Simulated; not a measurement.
# LiAg: 7 runs along one coordinate

System: LiAg (Pm-3m, 2 atoms in the cell).
Method: DFT, PBEsol, PAW with the program's default frozen-core files, scalar-relativistic; elastic constants from stresses of strained cells, no spin polarisation.

The 7 runs differ only in the geometry, by an even scaling of the cell at fixed fractional positions. The structure derives from an entry of the Crystallography Open Database.

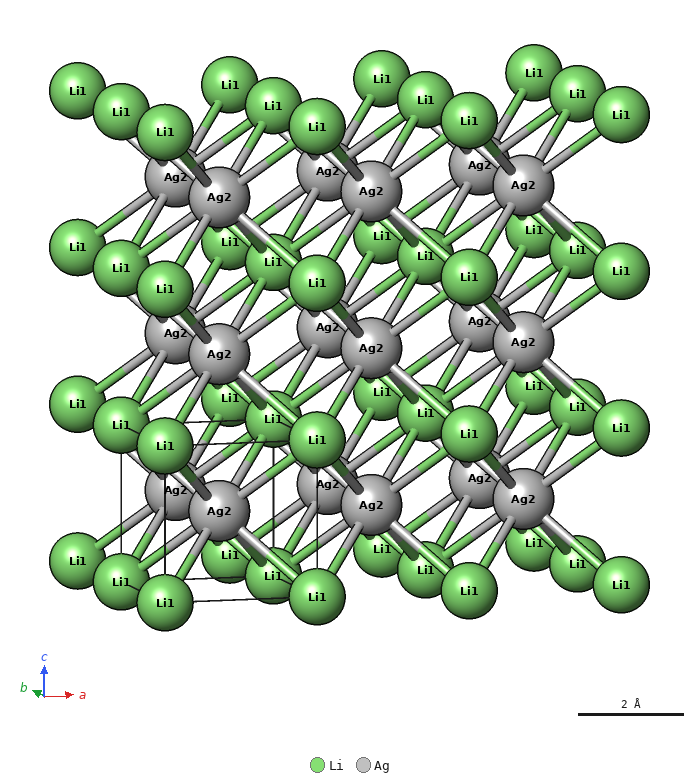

Figure 1. The structure of run 4 (ball-and-stick view of the cell of the calculation, repeated 3 × 2 × 3, seen slightly off an axis; atoms are numbered from 1 in the order of the input).

**Input of run 4**
```yaml
crystal:
  lattice:
    - [3.03932119155, 0.0, 0.0]
    - [0.0, 3.03932119155, 0.0]
    - [0.0, 0.0, 3.03932119155]
  atoms:
    - { symbol: Li, position: [0.0, 0.0, 0.0] }
    - { symbol: Ag, position: [0.5, 0.5, 0.5] }
kpoints:
  mp_grid: { grid: [16, 16, 16] }
scf:
  occupations: { method: fermi_dirac, width: 0.1 }
hamiltonian:
  xc: pbesol
  pseudopotentials: { kind: paw }
elastic:
  mode: relaxed_ion
  stencil: two_point
  amplitude: 0.005
```

Command:
```bash
dft run input.yaml --threads 1 --pin off --max-ram 3072MiB --backend cpu --events-out ev --progress --plain --runs-dir out
```

Run 6 differs from it as follows:
```diff
-    - [3.03932119155, 0.0, 0.0]
-    - [0.0, 3.03932119155, 0.0]
-    - [0.0, 0.0, 3.03932119155]
+    - [3.08979183309, 0.0, 0.0]
+    - [0.0, 3.08979183309, 0.0]
+    - [0.0, 0.0, 3.08979183309]
```

**Results, with one run withheld**

```csv
run,volume per atom (Å³),"free energy per atom, from the lowest run given (meV)",pressure (GPa)
1,12.419,101.67,14.99
2,13.028,54.54,10.00
3,13.490,30.24,6.96
4,14.038,11.67,4.00
5,14.494,3.24,1.98
6,14.749,?,?
7,15.046,0.00,−0.03
```

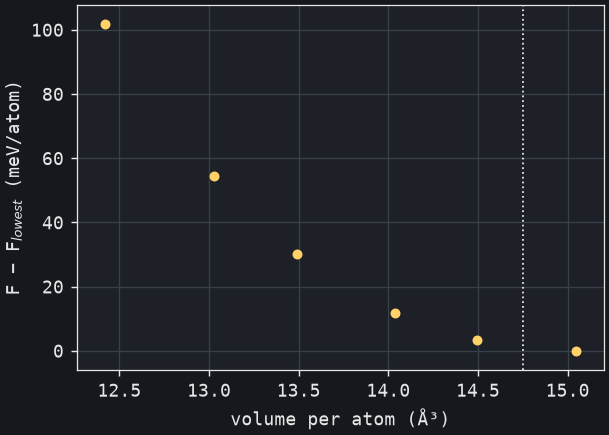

Figure 2. Free energy per atom of the runs given; the dotted line marks run 6.

Fit the runs given and predict run 6.

A cubic polynomial in V^(−2/3) (the Birch–Murnaghan form), fitted to the 6 runs given, misses them by at most 0.01 meV per atom. With x = V^(−2/3) − 0.17461 Å⁻², it reads F = 21.715 + 4201.5 x + 2.0832e+05 x² + 4.9184e+05 x³ (meV per atom). At run 6 it gives 0.88 meV per atom, and the run itself gives 0.88. The slope of the fit gives a pressure −dF/dV of 1.00 GPa there, and the run prints 1.00 GPa. The fit has its minimum at 15.038 Å³ per atom, where V d²F/dV² gives 49.2 GPa: the bulk modulus at this level, since symmetry fixes the shape and the positions.

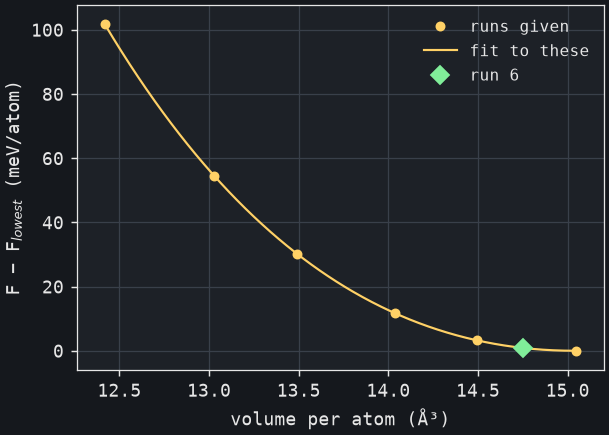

Figure 3. The fit and the withheld run.

**Output, shortened to warnings, some set-up lines, iterations and results (run 6)**
```
Basis set: ecut = 420 eV, 587 PW (Γ), exchange–correlation on 48×48×48 points (8 copies of the dense FFT grid, shifted against one another)
Symmetry: 48 space group operations
k-points: 165 of 4096
Initial density: superposition of atomic densities (neutral atoms: chi_scale 0, normalization atom), corrected by the library's trained network
[...]
SCF iter   1: F=—  HF=-7725.629215 eV  |F-HF|=—  |Δ(HF+E_count)|=         —  Δρ=6.12e-3  dr2=1.05e-2  ethr=1.77e-3  ⟨swp⟩=4.5  Hψ=11052  notcnv=0
SCF iter   2: F=—  HF=-7725.626131 eV  |F-HF|=—  |Δ(HF+E_count)|=   3.08e-3  Δρ=1.33e-3  dr2=3.49e-4  ethr=4.79e-5  ⟨swp⟩=2.6  Hψ=5319  notcnv=0
SCF iter   3: F=—  HF=-7725.625930 eV  |F-HF|=—  |Δ(HF+E_count)|=   2.01e-4  Δρ=4.57e-4  dr2=2.16e-5  ethr=1.59e-6  ⟨swp⟩=2.6  Hψ=3383  notcnv=0  defer=1
SCF iter   4: F=—  HF=-7725.625920 eV  |F-HF|=—  |Δ(HF+E_count)|=   1.06e-5  Δρ=8.71e-5  dr2=2.21e-6  ethr=9.82e-8  ⟨swp⟩=2.0  Hψ=4192  notcnv=0  defer=1
SCF iter   5: F=—  HF=-7725.625916 eV  |F-HF|=—  |Δ(HF+E_count)|=   3.37e-6  Δρ=1.17e-5  dr2=3.26e-8  ethr=1.00e-8  ⟨swp⟩=2.1  Hψ=3551  notcnv=0  defer=1
[... 27 lines ...]
SCF iter   2: F=—  HF=-7725.625832 eV  |F-HF|=—  |Δ(HF+E_count)|=   1.31e-6  Δρ=9.53e-6  dr2=6.92e-10  ethr=1.28e-11  ⟨swp⟩=2.0  Hψ=14356  notcnv=0
SCF iter   3: F=—  HF=-7725.625832 eV  |F-HF|=—  |Δ(HF+E_count)|=   9.97e-9  Δρ=1.70e-6  dr2=5.57e-10  ethr=3.14e-12  ⟨swp⟩=2.0  Hψ=14489  notcnv=0
SCF iter   4: F=—  HF=-7725.625832 eV  |F-HF|=—  |Δ(HF+E_count)|=  5.46e-11  Δρ=4.89e-7  dr2=2.53e-12  ethr=2.53e-12  ⟨swp⟩=2.0  Hψ=13253  notcnv=0
SCF iter   5: F=-7725.625832 eV  HF=-7725.625832 eV  |F-HF|=9.09e-13  |Δ(HF+E_count)|=  2.64e-11  Δρ=2.25e-8  dr2=7.44e-14  ethr=1.00e-12  ⟨swp⟩=3.0  Hψ=39676  notcnv=0
SCF 5 converged in 5 iterations: F = -7725.625832 eV  dr2 = 7.44e-14
SCF converged after 8 iterations
Free energy (F): -7725.625916 eV
Harris-Foulkes:  -7725.625916 eV  (|F-HF|=2.73e-12)
Internal energy: -7725.606090 eV  (E = F + TS)
E sigma→0 (E₀):  -7725.616003 eV
Entropy (-TS):   -0.019827 eV (-9.913 meV/atom)
Fermi energy:    11.133801 eV
--- Per-component energies (eV) ---
  E_band       = -414.703368
  E_kinetic    = 550.603551
  E_local      = -2892.044555  (includes V_loc(G=0)·N_el)
  E_nonlocal   = 48.608918
  E_hartree    = 1274.812468
  E_xc         = -194.749690
  E_vxc        = -248.725524  (∫ρ·V_xc dr)
  E_paw        = -3853.890963  (= ΣΔE_a)
  E_vpaw       = -422.771007  (= ΣTr[D̂ρ^β])
  E_aug_tail   = 0.000312  (compensation charges beyond the density's cutoff)
  E_ewald      = -2659.268870
  E_core_change = 0.322739  (= ΣΔE_core)
  E_smearing   = -0.019827  (= −TS)
  E_closure    = 0.000000  (closes the sum)
  Σ components = -7725.625916   (vs F -7725.625916, Δ=0.00e0)
--- Forces (eV/Å), atoms counted from 1 ---
  atom   1  Li     0.00000000    -0.00000000     0.00000000
  atom   2  Ag     0.00000000     0.00000000     0.00000000
  max |Σ_I F_I| component: 6.32e-29 eV/Å
--- Stress (GPa, compression-positive) ---
        0.999031       0.000000       0.000000
        0.000000       0.999031       0.000000
        0.000000       0.000000       0.999031
  P = ⅓ Tr σ = 0.9990 GPa (9.990 kbar)
--- Elastic constants: 2 strain directions × 2 members + reference (group order 48) ---
  dense FFT box of the reference and of every strained cell: 24×24×24
  strains applied: 11, 23; error gains: componentwise 1.00 (the most a stress slope's error grows in a printed constant), spectral 1.73 (1 for all six strains in a standard setting)
  C = ∂σ_k/∂η_j (tension-positive GPa; Voigt order 11 22 33 23 13 12):
        54.399     54.007     54.007     -0.000     -0.000     -0.000
        54.007     54.399     54.007     -0.000     -0.000     -0.000
        54.007     54.007     54.399     -0.000     -0.000     -0.000
         0.000     -0.000      0.000     36.130      0.000      0.000
         0.000      0.000     -0.000     -0.000     36.130      0.000
         0.000     -0.000      0.000      0.000      0.000     36.130
  reference stress σ⁰ (GPa):     -0.999     -0.999     -0.999     -0.000     -0.000     -0.000
  C* (energy form; C + prestress term) asymmetry max|C*_kj − C*_jk| = 7.105e-15 GPa — a small one proves nothing (zero by symmetry where the batch's group is 432, −43m or m−3m); a large one is finite-difference/SCF noise where every solve meets its electron count
  moduli (Voigt/Reuss/Hill, GPa): K = 54.14/54.14/54.14   G = 21.76/0.49/11.12   E = 31.23   ν = 0.404
  mechanically stable: yes (min eigenvalue of sym C = 0.39 GPa)
[...]
```

Time and hardware: 7 timed runs behind this (PBEsol elastic-constant; inputs of 2 atoms) needed 40 to 48 s of wall time each (median 47 s), on one thread of Arm Neoverse V2. The hosts were shared, so the times are rough. The program was a development build.
